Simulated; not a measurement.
# Preparing VClO (Pmmn) as a host crystal

Aim: the runs on the perfect crystal VClO (Pmmn) that a defect calculation needs first.

Calculated with an electronic-structure code; plane-wave PAW DFT, PBEsol+U; relaxation of the host's cell and atoms; PAW set soft_1, in the first sound run; inputs show where later runs differ.

**1. The starting structure**

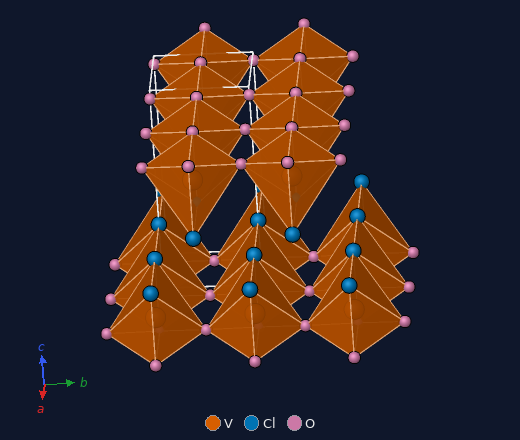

Start, viewed slightly off an axis; vanadium orange, chlorine blue, oxygen pink. 3×2×1 cells are drawn. Some periodic images of atoms are drawn too.

**2. Host cell relaxation**

Lattice and positions are set free, within the symmetry that the program keeps.

cell/input.yaml reads:

```yaml
crystal:
  lattice:
    - [3.3301043, 0.0, 0.0]
    - [0.0, 3.762676, 0.0]
    - [0.0, 0.0, 8.1265866]
  atoms:
    - { symbol: V, position: [0.5, 0.0, 0.11371972], spin: 2.0 }
    - { symbol: V, position: [0.0, 0.5, 0.88628028], spin: -2.0 }
    - { symbol: Cl, position: [0.5, 0.5, 0.67776886] }
    - { symbol: Cl, position: [0.0, 0.0, 0.32223114] }
    - { symbol: O, position: [0.0, 0.0, 0.95779487] }
    - { symbol: O, position: [0.5, 0.5, 0.04220513] }
magnetization:
  spin_polarized: true
  initial_magnetization: 0
  spin_locking: { lock_magnetization: hard }
basis:
  ecutwfc: 420
  xc_grid: 2
hamiltonian:
  xc: pbesol
  hubbard:
    sites: [{ species: V, l: d, u_eff: 4.0 }]
    projectors: ortho-atomic
  pseudopotentials: { kind: paw, paw: { folder: soft_1 }, xc_functional: pbe }
kpoints:
  mp_grid: { grid: [8, 7, 4] }
scf:
  occupations: { method: fixed }
  max_iter: 100
relax:
  f_tol: 0.005
  max_steps: 60
  cell: {}
output:
  forces: true
  stress: true
checkpoint:
  write: "../cell.run"
  compress: false
  write_wavefunctions: false
  write_every: 100000
```

Run with:

```bash
dft run input.yaml --threads 4 --pin off --max-ram 9420MiB --backend cpu --events-out ev --progress --plain --runs-dir out
```

Numbers of over 12 decimals in the logs are rounded to 6 here.

The program printed:

```text
[... repeated set-up lines and file paths are left out, and long positions are rounded to six places ...]
Engine: dft, aarch64-unknown-linux-gnu
Pseudopotentials: kind: paw
Pseudopotential: V, paw, valence charge 13, recommended cutoff 420 eV (normal), soft_1/V.paw
Pseudopotential: Cl, paw, valence charge 7, recommended cutoff 420 eV (normal), soft_1/Cl.paw
Pseudopotential: O, paw, valence charge 6, recommended cutoff 420 eV (normal), soft_1/O.paw
Functional definition: PBEsol
  exchange = pbesol_x
  correlation = pbesol_c
Crystal: 6 atoms, lattice volume = 101.827 Å³
Basis set: ecut = 420 eV, 2001 PW (Γ), exchange–correlation on 48×54×120 points (8 copies of the dense FFT grid, shifted against one another)
Bands: 32, of which v1, the nominal top of the filled ones, is band 26 counted from 1 (25 counted from 0)
Symmetry: 4 space group operations
Space group: Pmm2 (ITA 25), of the structure as read, at distance tolerance 4.7e-5 Å
Magnetic group: BNS 59.408 (UNI 506), of the structure as read, at distance tolerance 4.7e-5 Å
k-points: 60 of 224 (time reversal used)
Non-local potential: V, projectors of the file, l = 0: 3, l = 1: 2, l = 2: 3, l = 3: 1
Non-local potential: Cl, projectors of the file, l = 0: 2, l = 1: 2, l = 2: 1
Non-local potential: O, projectors of the file, l = 0: 2, l = 1: 2, l = 2: 1
PAW form: soft (Blöchl's): semilocal exchange-correlation on the pseudo side does not see the compensation charge
PAW frozen core: V, regenerated for the run's functional, and the local potential with it (the file was generated under x = pbe(κ = 0.804, μ = 0.219515), c = pbe(β = 0.066725))
PAW frozen core: Cl, regenerated for the run's functional, and the local potential with it (the file was generated under x = pbe(κ = 0.804, μ = 0.219515), c = pbe(β = 0.066725))
PAW frozen core: O, regenerated for the run's functional, and the local potential with it (the file was generated under x = pbe(κ = 0.804, μ = 0.219515), c = pbe(β = 0.066725))
PAW one-centre angular grid: V, 590 points (default); XC on 64 Gauss nodes
PAW one-centre angular grid: Cl, 110 points (default); XC on 64 Gauss nodes
PAW one-centre angular grid: O, 110 points (default); XC on 64 Gauss nodes
Initial density: superposition of atomic densities (chi_scale 0.1, normalization cell, long waves kept (reshape's long-wave potential 0.56 eV rms))
Starting moments: Σ|m| = 4 μB on 2 of 6 sites
Starting magnetic order: antiferromagnet; an inversion exchanges its spin sublattices: spin-degenerate at every k-point
Initial wavefunctions: pseudopotential atomic-orbital guess
Functional: x = pbesol(κ = 0.804, μ = 0.123457), c = pbesol(β = 0.046)
SCF iter   1: F=—  HF=-9021.227225 eV  |F-HF|=—  |Δ(HF+E_count)|=         —  Δρ=1.18e-1 (↑1.18e-1 ↓1.18e-1)  dr2=1.37e2  dr2_m=2.20e0  M=0.000 μB ∫|m|=7.499 μB  β_m=0.30  ethr=3.10e-3  ⟨swp⟩=5.2  Hψ=14156  notcnv=0  defer=363
preconditioner: auto → Resta (q_TF=auto, 2.439 Å⁻¹)  ε∞=9.4  [insulator: Δε(μ)=0.037 eV  Ē_g=7.609 eV  n_scr=22 (ndim 8)  ℏωp=22.1 eV  f_vac=0.092  ε∞_Penn≈9.4]
spin=Collinear: Resta preconditioning applied to the charge; magnetization (m = ρ↑ − ρ↓) channel mixes plain (no charge-response kernel on spin).
SCF iter   2: F=—  HF=-9013.552591 eV  |F-HF|=—  |Δ(HF+E_count)|=    7.67e0  Δρ=3.77e-2 (↑3.77e-2 ↓3.77e-2)  dr2=3.74e0  dr2_m=5.05e-1  M=0.000 μB ∫|m|=4.701 μB  β_m=0.29  ethr=3.10e-3  ⟨swp⟩=3.9  Hψ=9370  notcnv=0  defer=405
SCF iter   3: F=—  HF=-9013.441464 eV  |F-HF|=—  |Δ(HF+E_count)|=   1.11e-1  Δρ=2.43e-2 (↑2.43e-2 ↓2.43e-2)  dr2=1.75e0  dr2_m=2.51e-1  M=0.000 μB ∫|m|=4.810 μB  β_m=0.64  ethr=3.10e-3  ⟨swp⟩=3.0  Hψ=8208  notcnv=0  defer=207
SCF iter   4: F=—  HF=-9014.500343 eV  |F-HF|=—  |Δ(HF+E_count)|=    1.06e0  Δρ=1.51e-2 (↑1.51e-2 ↓1.51e-2)  dr2=6.48e-1  dr2_m=7.90e-2  M=0.000 μB ∫|m|=4.506 μB  β_m=0.79  ethr=3.10e-3  ⟨swp⟩=2.0  Hψ=7868  notcnv=0  defer=278
SCF iter   5: F=—  HF=-9014.812551 eV  |F-HF|=—  |Δ(HF+E_count)|=   3.12e-1  Δρ=6.48e-3 (↑6.48e-3 ↓6.48e-3)  dr2=1.13e-1  dr2_m=7.40e-3  M=0.000 μB ∫|m|=4.279 μB  β_m=0.79  ethr=1.25e-3  ⟨swp⟩=2.3  Hψ=7390  notcnv=0  defer=330
SCF iter   6: F=—  HF=-9014.824671 eV  |F-HF|=—  |Δ(HF+E_count)|=   1.21e-2  Δρ=2.03e-3 (↑2.03e-3 ↓2.03e-3)  dr2=2.06e-2  dr2_m=1.72e-3  M=0.000 μB ∫|m|=4.209 μB  β_m=0.89  ethr=2.17e-4  ⟨swp⟩=2.0  Hψ=6221  notcnv=0  defer=458
SCF iter   7: F=—  HF=-9014.831253 eV  |F-HF|=—  |Δ(HF+E_count)|=   6.58e-3  Δρ=1.02e-3 (↑1.02e-3 ↓1.02e-3)  dr2=9.72e-3  dr2_m=1.64e-4  M=0.000 μB ∫|m|=4.188 μB  β_m=0.95  ethr=3.95e-5  ⟨swp⟩=2.5  Hψ=6541  notcnv=0  defer=480
SCF iter   8: F=—  HF=-9014.831896 eV  |F-HF|=—  |Δ(HF+E_count)|=   6.43e-4  Δρ=6.14e-4 (↑6.11e-4 ↓6.14e-4)  dr2=2.88e-3  dr2_m=1.09e-4  M=0.000 μB ∫|m|=4.175 μB  β_m=0.97  ethr=1.87e-5  ⟨swp⟩=2.4  Hψ=5614  notcnv=0  defer=480
SCF iter   9: F=—  HF=-9014.831598 eV  |F-HF|=—  |Δ(HF+E_count)|=   2.98e-4  Δρ=2.84e-4 (↑2.84e-4 ↓2.79e-4)  dr2=7.02e-4  dr2_m=2.53e-5  M=0.000 μB ∫|m|=4.176 μB  β_m=0.99  ethr=5.55e-6  ⟨swp⟩=2.1  Hψ=5075  notcnv=0  defer=480
SCF iter  10: F=—  HF=-9014.831452 eV  |F-HF|=—  |Δ(HF+E_count)|=   1.46e-4  Δρ=8.47e-5 (↑8.23e-5 ↓8.47e-5)  dr2=2.61e-5  dr2_m=6.80e-7  M=0.000 μB ∫|m|=4.178 μB  β_m=0.99  ethr=1.35e-6  ⟨swp⟩=1.9  Hψ=5022  notcnv=0  defer=480
SCF iter  11: F=—  HF=-9014.831445 eV  |F-HF|=—  |Δ(HF+E_count)|=   6.69e-6  Δρ=3.13e-5 (↑2.06e-5 ↓3.13e-5)  dr2=1.89e-6  dr2_m=1.17e-7  M=0.000 μB ∫|m|=4.177 μB  β_m=0.99  ethr=5.03e-8  ⟨swp⟩=2.0  Hψ=6682  notcnv=0  defer=418
SCF iter  12: F=—  HF=-9014.831446 eV  |F-HF|=—  |Δ(HF+E_count)|=   8.01e-7  Δρ=2.61e-5 (↑2.61e-5 ↓2.00e-5)  dr2=1.79e-6  dr2_m=2.83e-8  M=0.000 μB ∫|m|=4.177 μB  β_m=0.80  ethr=3.64e-9  ⟨swp⟩=2.0  Hψ=6527  notcnv=0  defer=400
SCF iter  13: F=-9014.831446 eV  HF=-9014.831446 eV  |F-HF|=1.46e-9  |Δ(HF+E_count)|=   3.62e-7  Δρ=3.73e-6 (↑3.73e-6 ↓3.65e-6)  dr2=4.64e-8  dr2_m=1.76e-9  M=0.000 μB ∫|m|=4.177 μB  ethr=1.92e-10  ⟨swp⟩=3.0  Hψ=15369  notcnv=0
SCF 1 converged in 13 iterations: F = -9014.831446 eV  dr2 = 4.64e-8
  greatest PAW one-centre occupation: 1.000 electrons in one spin orbital (limit 2), on the V atom at site 1 (counted from 0), in its partial waves of l = 0
relax step   1: F+E_penalty+E_count = -9014.83144584 eV  Δ(F+E_penalty+E_count) = +0.000e0 eV  max|allowed force component| = 6.760e-2 eV/Å  Δτ_max = 0.0000 Å  P = +0.468 GPa  Ω = 101.827 Å³  (13 SCF iters, dr2 threshold 1.00e-7 eV, accepted)
[... the SCF cycles and remarks between the steps are left out from here to the last step ...]
[...]
atom   2  V     -0.00000000     0.00000000    -0.00046795
  atom   3  Cl     0.00000000     0.00000000     0.00011561
  atom   4  Cl    -0.00000000    -0.00000000    -0.00011178
  atom   5  O     -0.00000000     0.00000000    -0.00027137
  atom   6  O      0.00000000    -0.00000000     0.00026665
  max |Σ_I F_I| component: 2.45e-8 eV/Å
--- Stress (GPa, compression-positive) ---
        0.003653      -0.000000      -0.000000
       -0.000000       0.004926       0.000000
       -0.000000       0.000000       0.035134
  P = ⅓ Tr σ = 0.0146 GPa (0.146 kbar)
Occupation matrices written to <dir>
--- The result so far, ahead of a search for a lower minimum behind the relaxation; the run's own can be another ---
--- Relaxed structure (8 steps of the walk, 8 accepted, 2 SCFs on fresh bases) ---
  F+E_penalty+E_count = -9014.83632250 eV   max|allowed force component| = 4.688e-4 eV/Å   (the final SCF, on the basis selected at the relaxed cell)
  cell:  # Å, volume = 105.1132 Å³
    - [3.328474, -8.915589556096443e-19, 0]
    - [-1.0073700949419134e-18, 3.782665, 0]
    - [0, 0, 8.348613]
  atoms:
    - { symbol: V, position: [0.500000, 0, 0.109837] }
    - { symbol: V, position: [0, 0.500000, 0.890163] }
    - { symbol: Cl, position: [0.500000, 0.500000, 0.686395] }
    - { symbol: Cl, position: [0, 0, 0.313605] }
    - { symbol: O, position: [0, 0, 0.959243] }
    - { symbol: O, position: [0.500000, 0.500000, 0.040757] }
--- Search for a lower minimum behind the relaxation: the rows below count on from the relaxation's ---
Initial density: superposition of atomic densities (chi_scale 0.1, normalization cell, long waves kept (reshape's long-wave potential 0.61 eV rms))
SCF iter   1: F=—  HF=-9021.309276 eV  |F-HF|=—  |Δ(HF+E_count)|=         —  Δρ=1.17e-1 (↑1.17e-1 ↓1.17e-1)  dr2=1.40e2  dr2_m=2.22e0  M=0.000 μB ∫|m|=7.539 μB  β_m=0.30  ethr=3.10e-3  ⟨swp⟩=5.4  Hψ=14561  notcnv=0  defer=388
SCF iter   2: F=—  HF=-9013.574949 eV  |F-HF|=—  |Δ(HF+E_count)|=    7.73e0  Δρ=3.79e-2 (↑3.79e-2 ↓3.79e-2)  dr2=3.87e0  dr2_m=5.21e-1  M=0.000 μB ∫|m|=4.686 μB  β_m=0.28  ethr=3.10e-3  ⟨swp⟩=4.0  Hψ=9410  notcnv=0  defer=401
SCF iter   3: F=—  HF=-9013.436700 eV  |F-HF|=—  |Δ(HF+E_count)|=   1.38e-1  Δρ=2.44e-2 (↑2.44e-2 ↓2.44e-2)  dr2=1.76e0  dr2_m=2.59e-1  M=0.000 μB ∫|m|=4.798 μB  β_m=0.64  ethr=3.10e-3  ⟨swp⟩=3.0  Hψ=8212  notcnv=0  defer=217
SCF iter   4: F=—  HF=-9014.550997 eV  |F-HF|=—  |Δ(HF+E_count)|=    1.11e0  Δρ=1.45e-2 (↑1.45e-2 ↓1.45e-2)  dr2=6.63e-1  dr2_m=7.18e-2  M=0.000 μB ∫|m|=4.497 μB  β_m=0.76  ethr=3.10e-3  ⟨swp⟩=2.0  Hψ=7870  notcnv=0  defer=280
SCF iter   5: F=—  HF=-9014.829373 eV  |F-HF|=—  |Δ(HF+E_count)|=   2.78e-1  Δρ=7.93e-3 (↑7.93e-3 ↓7.93e-3)  dr2=1.79e-1  dr2_m=7.19e-3  M=0.000 μB ∫|m|=4.256 μB  β_m=0.72  ethr=1.28e-3  ⟨swp⟩=2.3  Hψ=7522  notcnv=0  defer=322
SCF iter   6: F=—  HF=-9014.827333 eV  |F-HF|=—  |Δ(HF+E_count)|=   2.04e-3  Δρ=2.07e-3 (↑2.07e-3 ↓2.06e-3)  dr2=2.45e-2  dr2_m=1.90e-3  M=0.000 μB ∫|m|=4.216 μB  β_m=0.86  ethr=3.44e-4  ⟨swp⟩=2.0  Hψ=6512  notcnv=0  defer=393
SCF iter   7: F=—  HF=-9014.835989 eV  |F-HF|=—  |Δ(HF+E_count)|=   8.66e-3  Δρ=1.08e-3 (↑1.08e-3 ↓1.08e-3)  dr2=1.10e-2  dr2_m=1.86e-4  M=0.000 μB ∫|m|=4.188 μB  β_m=0.93  ethr=4.71e-5  ⟨swp⟩=2.4  Hψ=6484  notcnv=0  defer=480
SCF iter   8: F=—  HF=-9014.836673 eV  |F-HF|=—  |Δ(HF+E_count)|=   6.84e-4  Δρ=5.97e-4 (↑5.97e-4 ↓5.97e-4)  dr2=2.82e-3  dr2_m=1.20e-4  M=0.000 μB ∫|m|=4.174 μB  β_m=0.97  ethr=2.12e-5  ⟨swp⟩=2.2  Hψ=5395  notcnv=0  defer=480
SCF iter   9: F=—  HF=-9014.836464 eV  |F-HF|=—  |Δ(HF+E_count)|=   2.09e-4  Δρ=2.78e-4 (↑2.78e-4 ↓2.78e-4)  dr2=6.97e-4  dr2_m=2.47e-5  M=0.000 μB ∫|m|=4.177 μB  β_m=0.98  ethr=5.43e-6  ⟨swp⟩=2.1  Hψ=5164  notcnv=0  defer=480
SCF iter  10: F=—  HF=-9014.836327 eV  |F-HF|=—  |Δ(HF+E_count)|=   1.37e-4  Δρ=9.07e-5 (↑9.07e-5 ↓8.36e-5)  dr2=3.82e-5  dr2_m=6.20e-7  M=0.000 μB ∫|m|=4.178 μB  β_m=0.99  ethr=1.34e-6  ⟨swp⟩=2.0  Hψ=5034  notcnv=0  defer=480
SCF iter  11: F=—  HF=-9014.836322 eV  |F-HF|=—  |Δ(HF+E_count)|=   4.19e-6  Δρ=4.04e-5 (↑3.30e-5 ↓4.04e-5)  dr2=3.94e-6  dr2_m=1.01e-7  M=0.000 μB ∫|m|=4.178 μB  β_m=0.93  ethr=7.35e-8  ⟨swp⟩=2.6  Hψ=6621  notcnv=0  defer=412
SCF iter  12: F=—  HF=-9014.836323 eV  |F-HF|=—  |Δ(HF+E_count)|=   3.59e-7  Δρ=2.75e-5 (↑2.75e-5 ↓2.52e-5)  dr2=2.21e-6  dr2_m=1.88e-8  M=0.000 μB ∫|m|=4.178 μB  β_m=0.78  ethr=7.57e-9  ⟨swp⟩=2.0  Hψ=5814  notcnv=0  defer=403
SCF iter  13: F=-9014.836322 eV  HF=-9014.836322 eV  |F-HF|=9.40e-9  |Δ(HF+E_count)|=   3.22e-7  Δρ=4.51e-6 (↑4.51e-6 ↓3.97e-6)  dr2=6.55e-8  dr2_m=2.35e-9  M=0.000 μB ∫|m|=4.178 μB  ethr=1.92e-10  ⟨swp⟩=1.9  Hψ=10694  notcnv=0
SCF 1 converged in 13 iterations: F = -9014.836322 eV  dr2 = 6.55e-8
a single-point calculation of the run's input, under the relaxation's own `scf.mixing.negative_modes` where the relaxation goes by `scf.lower_state_search: light` itself or types `scf.max_iter`, was made at the relaxed geometry, from the atoms, in 13 SCF [...]
SCF converged after 8 iterations
Stability checked in part: among states of this total moment the steps that led to this state did not find it unstable. No probe was made; neither looks for a lower state of another moment (fixed_total_moment; see scf.lower_state_search)
Magnetization: 0.0000 μB (26.0000 up, 26.0000 down)
Absolute magnetization: 4.1869 μB (∫|ρ↑−ρ↓|, with the PAW one-centre terms)
Spin contamination: 2.0198 ħ² per cell (⟨S²⟩ above its minimum at these occupations)
Per-site moments (μB) at R_I (Å): [(1.528377, 0.815640), (-1.528377, 0.815640), (0.015363, 0.981690), [... 3 left out ...]
Free energy (F): -9014.836322 eV
Harris-Foulkes:  -9014.836322 eV  (|F-HF|=9.09e-12)
Internal energy: -9014.836322 eV  (E = F + TS)
E sigma→0 (E₀):  -9014.836322 eV
Fermi energy:    5.179748 (↑ 5.179748, ↓ 5.179747) eV
--- Per-component energies (eV) ---
  E_band       = -642.150814
  E_kinetic    = 1229.280917
  E_local      = -7363.923315  (includes V_loc(G=0)·N_el)
  E_nonlocal   = 332.304624
  E_hartree    = 3189.019533
  E_xc         = -580.393905
  E_vxc        = -700.634808  (∫ρ·V_xc dr)
  E_hubbard    = 4.105187  (on-site DFT+U / exact-exchange correction)
  E_vhub       = -4.744512  (the Hubbard potential's part of the band-sum identity)
  E_paw        = -3793.868427  (= ΣΔE_a)
  E_vpaw       = -512.476627  (= ΣTr[D̂ρ^β])
  E_aug_tail   = 0.003768  (compensation charges beyond the density's cutoff)
  E_ewald      = -2031.891503
  E_core_change = 0.526799  (= ΣΔE_core)
  E_smearing   = -0.000000  (= −TS)
  E_closure    = -0.000000  (closes the sum)
  Σ components = -9014.836322   (vs F -9014.836322, Δ=0.00e0)
--- Forces (eV/Å), atoms counted from 1 ---
  atom   1  V      0.00000000    -0.00000000     0.00046882
  atom   2  V     -0.00000000     0.00000000    -0.00046795
  atom   3  Cl     0.00000000     0.00000000     0.00011561
  atom   4  Cl    -0.00000000    -0.00000000    -0.00011178
  atom   5  O     -0.00000000     0.00000000    -0.00027137
  atom   6  O      0.00000000    -0.00000000     0.00026665
  max |Σ_I F_I| component: 2.45e-8 eV/Å
--- Stress (GPa, compression-positive) ---
        0.003653      -0.000000      -0.000000
       -0.000000       0.004926       0.000000
       -0.000000       0.000000       0.035134
  P = ⅓ Tr σ = 0.0146 GPa (0.146 kbar)
--- Relaxed structure (8 steps of the walk, 8 accepted, 2 SCFs on fresh bases) ---
  F+E_penalty+E_count = -9014.83632250 eV   max|allowed force component| = 4.688e-4 eV/Å   (the final SCF, on the basis selected at the relaxed cell)
  cell:  # Å, volume = 105.1132 Å³
    - [3.328474, -8.915589556096443e-19, 0]
    - [-1.0073700949419134e-18, 3.782665, 0]
    - [0, 0, 8.348613]
  atoms:
    - { symbol: V, position: [0.500000, 0, 0.109837] }
    - { symbol: V, position: [0, 0.500000, 0.890163] }
    - { symbol: Cl, position: [0.500000, 0.500000, 0.686395] }
    - { symbol: Cl, position: [0, 0, 0.313605] }
    - { symbol: O, position: [0, 0, 0.959243] }
    - { symbol: O, position: [0.500000, 0.500000, 0.040757] }
```

It took 1.8 min on 4 threads of Arm Neoverse V1, shared host; peak memory 0.69 GiB.

The steps of the relaxation:

| step | energy less that of the first step (eV) | largest force component (eV/Å) | pressure (GPa) | volume (Å³) |
| --- | --- | --- | --- | --- |
| 1 | 0.0000 | 0.0676 | 0.47 | 101.83 |
| 2 | -0.0006 | 0.0317 | 0.18 | 103.16 |
| 3 | -0.0006 | 0.0100 | -0.05 | 103.94 |
| 4 | -0.0005 | 0.0082 | 0.02 | 104.08 |
| 5 | -0.0004 | 0.0062 | -0.01 | 104.14 |
| 6 | -0.0004 | 0.0005 | 0.00 | 104.14 |
| 7 | -0.0045 | 0.0009 | 0.06 | 104.14 |
| 8 | -0.0040 | 0.0012 | 0.02 | 104.68 |
| 9 | -0.0034 | 0.0008 | 0.00 | 105.11 |
| 10* | -0.0049 | 0.0005 | 0.01 | 105.11 |

Relaxation steps marked * repeat the geometry before them on a plane-wave basis chosen anew for their cell, so energy and pressure can jump there. The log counts 2 steps on a newly chosen plane-wave basis, not all of them marked here; energy and pressure can jump at such steps.

Forces are held to the 4 operations that the run works with; a distortion that breaks them can't arise in this run.

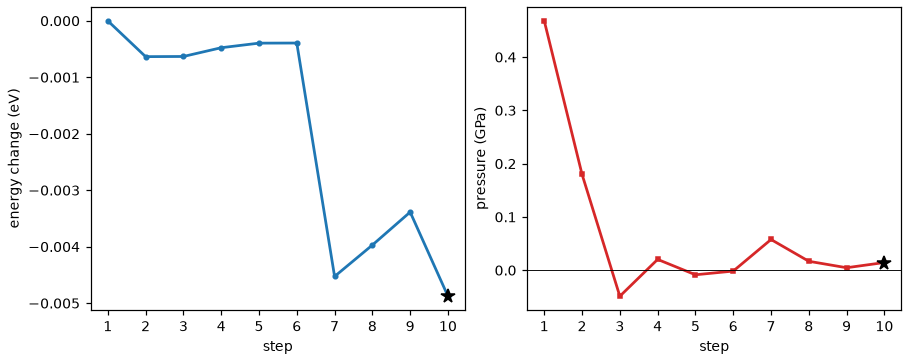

Energy and pressure along the relaxation. Stars mark steps on a basis chosen anew.

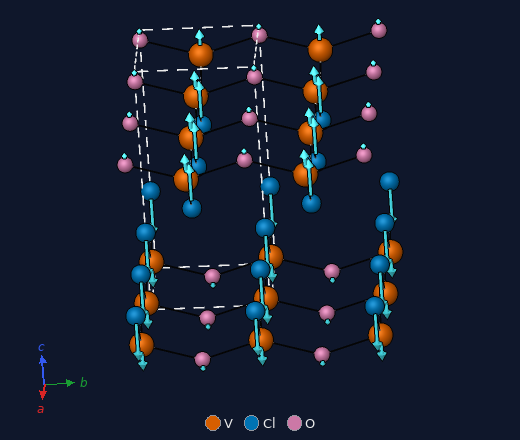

Displacements in the relaxation, exaggerated, measured against the changing cell; the longest in the cell stands for 0.07 Å. 3×2×1 cells are drawn. Some periodic images of atoms are drawn too.

| conventional cell, symmetrised | before | after | change |
| --- | --- | --- | --- |
| a (Å) | 3.330 | 3.328 | -0.0 % |
| b (Å) | 3.763 | 3.783 | +0.5 % |
| c (Å) | 8.127 | 8.349 | +2.7 % |
| volume (Å³/atom) | 16.97 | 17.52 | +3.2 % |

The atoms that moved most (Å, as changes of fractional coordinates times the final cell):

| atom | dx | dy | dz | length |
| --- | --- | --- | --- | --- |
| Cl4 | 0.000 | 0.000 | -0.072 | 0.072 |
| Cl3 | 0.000 | 0.000 | 0.072 | 0.072 |
| V2 | 0.000 | 0.000 | 0.032 | 0.032 |
| V1 | 0.000 | 0.000 | -0.032 | 0.032 |
| O5 | 0.000 | 0.000 | 0.012 | 0.012 |
| O6 | 0.000 | 0.000 | -0.012 | 0.012 |

Final coordinates:

```xyz
6
Lattice="3.3285 0.0000 0.0000 0.0000 3.7827 0.0000 0.0000 0.0000 8.3486" Properties=species:S:1:pos:R:3 pbc="T T T"
V     1.6642    0.0000    0.9170
V     0.0000    1.8913    7.4316
Cl    1.6642    1.8913    5.7304
Cl    0.0000    0.0000    2.6182
O     0.0000    0.0000    8.0083
O     1.6642    1.8913    0.3403
```

Numbers from this step:

```
integral of the absolute spin density : 4.187 μB
site moments                          : 1.528, -1.528, 0.01536, -0.01536, 0.006412, -0.006412 μB
spin contamination                    : 2.020
pressure                              : 0.01457 GPa
```

Site moment by atom:

| atom | site moment (μB) |
| --- | --- |
| V1 | 1.53 |
| V2 | -1.53 |
| Cl3 | 0.02 |
| Cl4 | -0.02 |
| O5 | 0.01 |
| O6 | -0.01 |

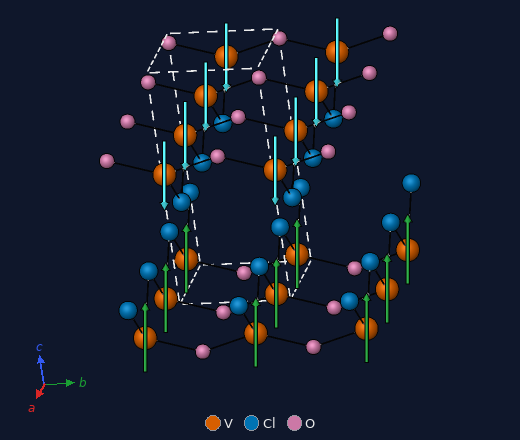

Site moment as arrows, the longest 1.53 μB. Up and down stand for the sign. Arrows give size and sign along the axis of quantisation, drawn up and down the page. The two directions have two colours. 3×2×1 cells are drawn. Some periodic images of atoms are drawn too.

The relaxation ends with a largest force component of 4.7e-4 eV/Å and a pressure of 0.01 GPa.

(Part 1 of 4 ends here.)

[Logs are printed without paths, hosts, clocks, repeated set-up lines and the standing remarks that a program may print on its own settings, such as how far it seeks lower states.]

[Hosts, paths, dates, database ids (printed as entryN), source tags and the programs' standing remarks are cut or masked in the printed files.]

[Runs of the host that timed out are not shown.]

[For some hosts the program warned that the k-mesh of the response run may be too coarse for force constants and the static dielectric constant; such warnings are not always shown.]
